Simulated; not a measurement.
**MoSe2: single-point calculation**

The run: single-point calculation of MoSe2 (P6₃/mmc, 6 atoms in the cell). Method and program: DFT, LDA, all-electron LAPW, scalar-relativistic; levels at fixed fractional wave vectors of a strained or displaced cell, no spin polarisation.

The structure derives from an entry of the Crystallography Open Database. It belongs to a series of runs on one base structure; here: under 4 GPa. Figures and captions count atoms from 1; the log counts them from 0 in places.

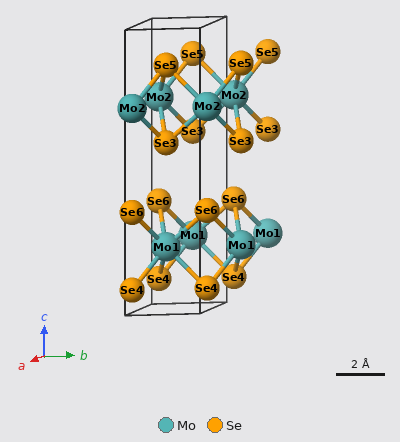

Figure 1. The input geometry (ball-and-stick view of the cell of the calculation, repeated 2 × 2 × 1, seen slightly off an axis; atoms are numbered from 1 in the order of the input). Near neighbours in the crystal (not all of them lie inside the picture): Mo has 6 Se at 2.49 Å; Se has 3 Mo at 2.49 Å.

## Input
```yaml
crystal:
  lattice:
    - [3.21030659709, 0.0, 0.0]
    - [-1.60515329855, 2.78020706702, 0.0]
    - [0.0, 0.0, 12.23025268601]
  atoms:
    - { symbol: Mo, position: [0.333333333333, 0.666666666667, 0.25] }
    - { symbol: Mo, position: [0.666666666667, 0.333333333333, 0.75] }
    - { symbol: Se, position: [0.333333333333, 0.666666666667, 0.614089133121] }
    - { symbol: Se, position: [0.666666666667, 0.333333333333, 0.114089133121] }
    - { symbol: Se, position: [0.333333333333, 0.666666666667, 0.885910866879] }
    - { symbol: Se, position: [0.666666666667, 0.333333333333, 0.385910866879] }
kpoints:
  mp_grid: { grid: [6, 6, 2] }
scf:
  occupations: { method: fixed }
  convergence: { dr2_threshold: 1.0e-10 }
hamiltonian:
  xc: lda
  pseudopotentials: { kind: all_electron, lapw: { basis_error: 0.0005 } }
output:
  forces: true
  stress: true
  eigenstates:
    kpoints:
      - [0.0, 0.0, 0.0]
      - [-0.369045105, 0.184522552, 2.0e-09]
      - [-0.184522553, -0.184522552, 2.0e-09]
      - [-0.184522553, 0.369045105, 2.0e-09]
      - [0.0, 0.0, -0.5]
      - [-0.5, 0.0, 0.0]
      - [-0.5, 0.5, 0.0]
      - [0.0, -0.5, 0.0]
      - [-0.5, 0.0, -0.5]
      - [-0.5, 0.5, -0.5]
      - [0.0, -0.5, -0.5]
  eigenvalues: true
```

Launch command:
```bash
dft run input.yaml --threads 1 --pin off --max-ram 3072MiB --backend cpu --events-out ev --progress --plain --runs-dir out
```

## What the program printed
```
LAPW: plane waves up to 9.146 Å⁻¹, error target 5.0e-4 eV per atom; small_component_spin mean_spin; Se in spheres of 1.234 Å, 24 of its electrons in bands, Dirac shells []; Mo in spheres of 1.256 Å, 32 of its electrons in bands, Dirac shells [] (how accurate: hamiltonian.pseudopotentials.lapw.basis_error, Limitations)
Engine: dft, x86_64-unknown-linux-gnu
Pseudopotentials: kind: all_electron
Pseudopotential: Mo, LAPW, valence charge 32, lapw/all_electron/scalar/gaussian/Mo, Koelling and Harmon's equation, gaussian nucleus
Pseudopotential: Se, LAPW, valence charge 24, lapw/all_electron/scalar/gaussian/Se, Koelling and Harmon's equation, gaussian nucleus
Functional definition: SPW92
  exchange = slater_x
  correlation = pw_c
davidson cushion auto → on  (no smearing: the cushion is to keep the highest requested band from converging to the state above it; pin scf.eigensolver.cushion to override)
Crystal: 6 atoms, lattice volume = 109.159 Å³
Basis set: ecut = 318.73633734353496 eV, 1439 PW (Γ), exchange–correlation at level 2
Bands: 96, of which v1, the nominal top of the filled ones, is band 80 counted from 1 (79 counted from 0)
Symmetry: 24 space group operations
Space group: P63/mmc (ITA 194), of the structure as read, at distance tolerance 4.8e-5 Å
k-points: 14 of 72
Non-local potential: Mo, projectors of the file, none
Non-local potential: Se, projectors of the file, none
Initial density: superposition of atomic densities (chi_scale 0.1, normalization cell, long waves kept (reshape's long-wave potential 0.14 eV rms))
Initial wavefunctions: plane waves of lowest kinetic energy (no species holds an atomic orbital)
Functional: x = slater, c = lda
iter 1 solved again at ethr=2.15e-3 eV; its pass at ethr=1.00e-1 eV (dr2=3.43e0 eV) is discarded
SCF iter   1: F=—  HF=-484295.551713 eV  |F-HF|=—  |Δ(HF+E_count)|=         —  Δρ=5.10e-2  dr2=3.43e0  ethr=2.15e-3  ⟨swp⟩=2.0  Hψ=8303  notcnv=0
preconditioner: auto → Resta (q_TF=auto, 2.908 Å⁻¹)  ε∞=4.5  [insulator: Δε(μ)=0.462 eV  Ē_g=11.421 eV  n_scr=52 (ndim 8)  ℏωp=21.3 eV  f_vac=0.045  ε∞_Penn≈4.5]
SCF iter   2: F=—  HF=-484294.617519 eV  |F-HF|=—  |Δ(HF+E_count)|=   9.34e-1  Δρ=2.89e-2  dr2=4.62e0  ethr=2.15e-3  ⟨swp⟩=2.7  Hψ=4191  notcnv=0
SCF iter   3: F=—  HF=-484293.957121 eV  |F-HF|=—  |Δ(HF+E_count)|=   6.60e-1  Δρ=1.70e-2  dr2=4.77e-1  ethr=2.15e-3  ⟨swp⟩=2.4  Hψ=3790  notcnv=0
iter 4 solved again at ethr=1.17e-5 eV; its pass at ethr=2.98e-4 eV (dr2=1.87e-2 eV) is discarded
SCF iter   4: F=—  HF=-484293.795859 eV  |F-HF|=—  |Δ(HF+E_count)|=         —  Δρ=2.99e-3  dr2=1.87e-2  ethr=1.17e-5  ⟨swp⟩=2.0  Hψ=7258  notcnv=0
the basis was enlarged: its passes take 469.4 KiB over the memory plan, 1 of 1 planned eigensolver slots
SCF iter   5: F=—  HF=-484293.793750 eV  |F-HF|=—  |Δ(HF+E_count)|=   2.11e-3  Δρ=1.66e-3  dr2=5.92e-3  ethr=1.17e-5  ⟨swp⟩=3.0  Hψ=4260  notcnv=0
SCF iter   6: F=—  HF=-484293.792114 eV  |F-HF|=—  |Δ(HF+E_count)|=   1.64e-3  Δρ=6.40e-4  dr2=8.64e-4  ethr=3.70e-6  ⟨swp⟩=2.0  Hψ=4200  notcnv=0
SCF iter   7: F=—  HF=-484293.792078 eV  |F-HF|=—  |Δ(HF+E_count)|=   3.64e-5  Δρ=2.10e-4  dr2=1.45e-4  ethr=5.40e-7  ⟨swp⟩=2.4  Hψ=4210  notcnv=0
SCF iter   8: F=—  HF=-484293.792058 eV  |F-HF|=—  |Δ(HF+E_count)|=   2.01e-5  Δρ=8.60e-5  dr2=1.92e-5  ethr=9.06e-8  ⟨swp⟩=2.0  Hψ=4200  notcnv=0
SCF iter   9: F=—  HF=-484293.792055 eV  |F-HF|=—  |Δ(HF+E_count)|=   3.09e-6  Δρ=1.42e-5  dr2=3.10e-7  ethr=1.20e-8  ⟨swp⟩=2.9  Hψ=4226  notcnv=0
SCF iter  10: F=—  HF=-484293.792055 eV  |F-HF|=—  |Δ(HF+E_count)|=   4.37e-8  Δρ=3.95e-6  dr2=3.05e-8  ethr=1.94e-10  ⟨swp⟩=3.0  Hψ=4288  notcnv=0
SCF iter  11: F=—  HF=-484293.792055 eV  |F-HF|=—  |Δ(HF+E_count)|=   9.78e-9  Δρ=1.22e-6  dr2=2.09e-9  ethr=3.10e-11 (applied; sched 1.91e-11)  ⟨swp⟩=3.0  Hψ=4256  notcnv=0
SCF iter  12: F=—  HF=-484293.792055 eV  |F-HF|=—  |Δ(HF+E_count)|=  8.15e-10  Δρ=5.69e-7  dr2=1.05e-9  ethr=3.04e-11 (applied; sched 1.30e-12)  ⟨swp⟩=2.0  Hψ=4200  notcnv=0
iter 13 did not close the SCF: its close was put off for a basis of augmented plane waves that was refined there (scf_convergence_deferred on its scf_iter line)
SCF iter  13: F=-484293.792055 eV  HF=-484293.792055 eV  |F-HF|=4.07e-10  |Δ(HF+E_count)|=  7.57e-10  Δρ=1.16e-7  dr2=3.46e-11  ethr=3.04e-11 (applied; sched 1.00e-12)  ⟨swp⟩=2.0  Hψ=4200  notcnv=0
SCF iter  14: F=—  HF=-484293.792126 eV  |F-HF|=—  |Δ(HF+E_count)|=         —  Δρ=3.66e-6  dr2=2.93e-8  ethr=3.04e-11 (applied; sched 1.00e-12)  ⟨swp⟩=2.0  Hψ=4200  notcnv=0
the basis was enlarged: its passes take 635.5 KiB over the memory plan, 1 of 1 planned eigensolver slots
SCF iter  15: F=—  HF=-484293.792126 eV  |F-HF|=—  |Δ(HF+E_count)|=   9.17e-7  Δρ=4.17e-6  dr2=3.37e-8  ethr=3.16e-11 (applied; sched 1.00e-12)  ⟨swp⟩=3.0  Hψ=4311  notcnv=0
SCF iter  16: F=—  HF=-484293.792126 eV  |F-HF|=—  |Δ(HF+E_count)|=   3.28e-8  Δρ=8.56e-7  dr2=8.40e-10  ethr=3.04e-11 (applied; sched 1.00e-12)  ⟨swp⟩=2.0  Hψ=4200  notcnv=0
SCF iter  17: F=—  HF=-484293.792126 eV  |F-HF|=—  |Δ(HF+E_count)|=   5.53e-9  Δρ=3.54e-7  dr2=2.98e-10  ethr=3.04e-11 (applied; sched 1.00e-12)  ⟨swp⟩=2.0  Hψ=4200  notcnv=0
SCF iter  18: F=-484293.792126 eV  HF=-484293.792126 eV  |F-HF|=1.75e-10  |Δ(HF+E_count)|=  8.15e-10  Δρ=1.62e-7  dr2=7.04e-11  ethr=3.04e-11 (applied; sched 1.00e-12)  ⟨swp⟩=2.0  Hψ=4200  notcnv=0
SCF 1 converged in 18 iterations: F = -484293.792126 eV  dr2 = 7.04e-11
```

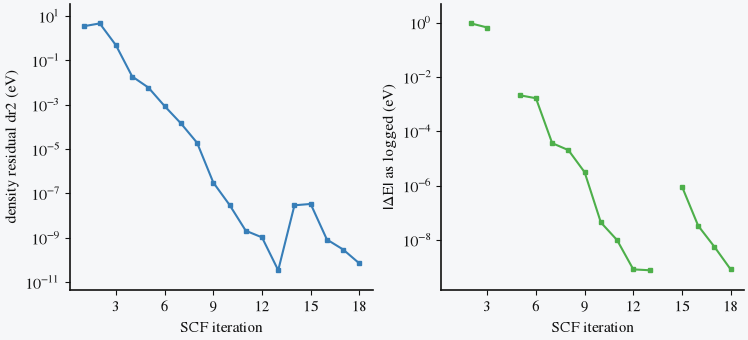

Figure 2. Convergence of the self-consistent field: density residual dr2 and size of the energy change against the SCF iteration. The residual comes down, with one marked jump up, by a factor of about 800, at step 14.

```
NSCF: frozen V_eff on 11 k-points
SCF converged after 18 iterations
Free energy (F): -484293.792126 eV
Harris-Foulkes:  -484293.792126 eV  (|F-HF|=1.75e-10)
Internal energy: -484293.792126 eV  (E = F + TS)
E sigma→0 (E₀):  -484293.792126 eV
Fermi energy:    15.406534 eV
--- Per-component energies (eV) ---
  E_band       = -16280.108320
  E_kinetic    = 498391.736210
  E_xc         = -15754.168434
  E_electrostatic = -966931.359902  (all electrons and nuclei)
  E_smearing   = -0.000000  (= −TS)
  E_closure    = 0.000000  (closes the sum)
  E_atoms      = -484248.486976  (free atoms, spherical and without spin; not in F)
  Σ components = -484293.792126   (vs F -484293.792126, Δ=0.00e0)
  Basis errors (estimates in eV, not in F): energy 1.9e-4 per atom: plane waves 1.7e-4 (9.4e-5 summed), levels above the bands 0.0e0, relativity 6.5e-9, radial functions 2.4e-5, core shells 6.3e-10; eigenvalues (radial functions only) 5.8e-7; not estimated: angular momenta, meshes, grids; target (lapw.basis_error) 5.0e-4; muffin-tin radii Se 1.234 Å, Mo 1.256 Å
--- Forces (eV/Å), atoms counted from 1 ---
  atom   1  Mo     0.00000000    -0.00000000    -0.00000000
  atom   2  Mo     0.00000000     0.00000000     0.00000000
  atom   3  Se     0.00000000     0.00000000    -0.00504830
  atom   4  Se    -0.00000000    -0.00000000    -0.00504830
  atom   5  Se     0.00000000     0.00000000     0.00504830
  atom   6  Se    -0.00000000    -0.00000000     0.00504830
  max |Σ_I F_I| component: 8.10e-18 eV/Å
--- Stress (GPa, compression-positive) ---
        4.037250       0.000000      -0.000000
        0.000000       4.037250       0.000000
       -0.000000       0.000000       4.041714
  P = ⅓ Tr σ = 4.0387 GPa (40.387 kbar)
--- Band table (eV; the first three rows and the last of 14) ---
  k-point 0: bands = ["-456.6019", "-456.6019", "-360.0823", "-360.0823", "-360.0534", "-360.0534", "-360.0534", "-360.0534", "-202.6345", "-202.6345", "-202.6345", "-202.6345", "-202.6285", "-202.6285", "-202.6078", "-202.6078", "-202.6078", "-202.6078", "-191.8635", "-191.8635", "-191.8635", "-191.8635", "-131.9156", "-131.9156", "-131.9156", "-131.9156", "-131.9156", "-131.9156", "-131.9156", "-131.9156", "-131.8740", "-131.8740", "-131.8740", "-131.8740", "-45.7187", "-45.7187", "-32.6866", "-32.6866", "-32.6864", "-32.6864", "-32.6861", "-32.6861", "-32.6859", "-32.6859", "-32.6581", "-32.6581", "-32.6571", "-32.6571", "-32.6569", "-32.6569", "-32.6559", "-32.6559", "-32.6464", "-32.6458", "-32.6442", "-32.6436", "-20.0007", "-20.0005", "-19.7191", "-19.7191", "-19.7191", "-19.7191", "-0.1546", "0.4289", "0.7663", "1.6216", "8.1607", "9.8936", "11.2687", "12.6695", "12.6695", "12.7002", "12.7002", "13.7101", "13.7101", "13.8068", "13.8068", "13.8494", "14.9256", "15.4065", "17.8689", "17.8689", "17.9840", "17.9840", "18.0027", "18.0027", "18.3867", "18.3867", "20.9629", "21.3517", "23.1980", "24.1426", "24.4702", "25.6151", "25.6151", "26.3858"]
  k-point 1: bands = ["-456.6019", "-456.6019", "-360.0823", "-360.0823", "-360.0534", "-360.0534", "-360.0534", "-360.0534", "-202.6345", "-202.6345", "-202.6345", "-202.6345", "-202.6285", "-202.6285", "-202.6078", "-202.6078", "-202.6078", "-202.6078", "-191.8635", "-191.8635", "-191.8635", "-191.8635", "-131.9156", "-131.9156", "-131.9156", "-131.9156", "-131.9156", "-131.9156", "-131.9156", "-131.9156", "-131.8740", "-131.8740", "-131.8740", "-131.8740", "-45.7187", "-45.7187", "-32.6865", "-32.6865", "-32.6865", "-32.6865", "-32.6860", "-32.6860", "-32.6860", "-32.6860", "-32.6578", "-32.6578", "-32.6578", "-32.6578", "-32.6562", "-32.6562", "-32.6562", "-32.6562", "-32.6461", "-32.6461", "-32.6438", "-32.6438", "-20.0006", "-20.0006", "-19.7191", "-19.7191", "-19.7191", "-19.7191", "0.0363", "0.0363", "1.2884", "1.2884", "8.8040", "8.8040", "12.6603", "12.6603", "12.6843", "12.6843", "12.6843", "12.6843", "13.7586", "13.7586", "13.7586", "13.7586", "15.2776", "15.2776", "17.8811", "17.8811", "17.8811", "17.8811", "18.2388", "18.2388", "18.2388", "18.2388", "21.1909", "21.1909", "23.6023", "23.6023", "25.3422", "25.3422", "25.9746", "25.9746"]
  k-point 2: bands = ["-456.6019", "-456.6019", "-360.0823", "-360.0823", "-360.0534", "-360.0534", "-360.0534", "-360.0534", "-202.6345", "-202.6345", "-202.6345", "-202.6345", "-202.6285", "-202.6285", "-202.6078", "-202.6078", "-202.6078", "-202.6078", "-191.8635", "-191.8635", "-191.8635", "-191.8635", "-131.9156", "-131.9156", "-131.9156", "-131.9156", "-131.9156", "-131.9156", "-131.9156", "-131.9156", "-131.8740", "-131.8740", "-131.8740", "-131.8740", "-45.7103", "-45.7103", "-32.6864", "-32.6863", "-32.6861", "-32.6861", "-32.6851", "-32.6849", "-32.6847", "-32.6845", "-32.6583", "-32.6582", "-32.6578", "-32.6573", "-32.6572", "-32.6570", "-32.6567", "-32.6560", "-32.6456", "-32.6451", "-32.6434", "-32.6428", "-19.9807", "-19.9805", "-19.8087", "-19.8087", "-19.7393", "-19.7393", "0.2692", "0.8360", "1.0357", "1.8100", "8.6446", "10.3464", "10.8819", "11.6889", "11.8360", "12.4951", "13.0535", "13.1026", "13.1353", "13.2385", "13.5822", "13.9470", "14.5449", "14.6241", "16.9285", "17.3139", "17.3860", "17.5620", "17.8227", "17.9026", "18.2344", "18.6273", "22.4535", "22.8957", "23.9535", "24.1604", "24.6358", "24.8580", "25.4290", "26.2274"]
  k-point 13: bands = ["-456.6019", "-456.6019", "-360.0823", "-360.0823", "-360.0534", "-360.0534", "-360.0534", "-360.0534", "-202.6345", "-202.6345", "-202.6345", "-202.6345", "-202.6285", "-202.6285", "-202.6078", "-202.6078", "-202.6078", "-202.6078", "-191.8635", "-191.8635", "-191.8635", "-191.8635", "-131.9156", "-131.9156", "-131.9156", "-131.9156", "-131.9156", "-131.9156", "-131.9156", "-131.9156", "-131.8740", "-131.8740", "-131.8740", "-131.8740", "-45.6807", "-45.6807", "-32.6840", "-32.6840", "-32.6828", "-32.6828", "-32.6825", "-32.6825", "-32.6822", "-32.6822", "-32.6600", "-32.6600", "-32.6588", "-32.6588", "-32.6577", "-32.6577", "-32.6571", "-32.6571", "-32.6430", "-32.6430", "-32.6404", "-32.6404", "-19.9843", "-19.9843", "-19.9408", "-19.9408", "-19.9101", "-19.9101", "2.5098", "2.5098", "2.5196", "2.5196", "9.3292", "9.3292", "9.8287", "9.8287", "10.5621", "10.5621", "10.7163", "10.7163", "12.1571", "12.1571", "12.5217", "12.5217", "14.7547", "14.7547", "16.5879", "16.5879", "17.2525", "17.2525", "18.1589", "18.1589", "19.4114", "19.4114", "21.8314", "21.8314", "22.7699", "22.7699", "24.3230", "24.3230", "26.4359", "26.4359"]
```

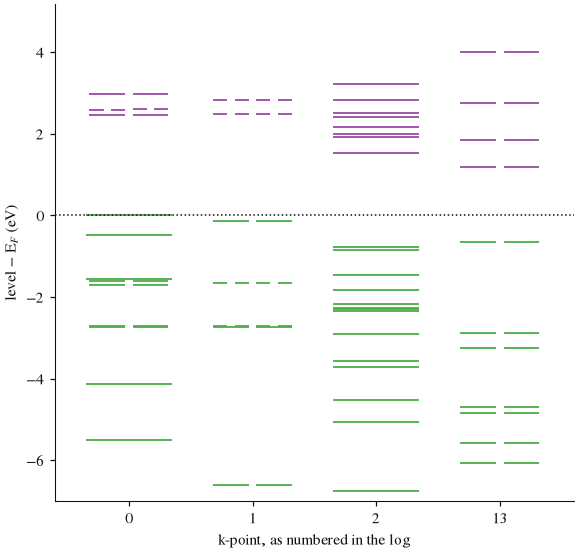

Figure 3. Kohn–Sham levels near the Fermi level (dotted) at the few k-points that the log prints; levels within 0.02 eV of each other stand side by side. Among these points the highest filled and lowest empty levels are 1.18 eV apart; the gap on the full mesh, 0.52 eV, has an edge at a point that isn't printed.

## Summary

| quantity | value |
| --- | --- |
| outcome | converged |
| space group (tolerance 0.01 Å) | P6₃/mmc (194) |
| electrons in bands (core shells apart) | 160 |
| free energy | −484293.7921 eV |
| Fermi energy | 15.407 eV |
| gap on the k-point mesh | 0.52 eV |
| pressure | 4.04 GPa |
| largest force (length of the vector) | 0.005 eV/Å |
| hardware | 1 thread of Intel Xeon (Sapphire Rapids), 64 GiB of memory available, shared host |
| wall time | 67 s |
| peak memory | 0.65 GiB |
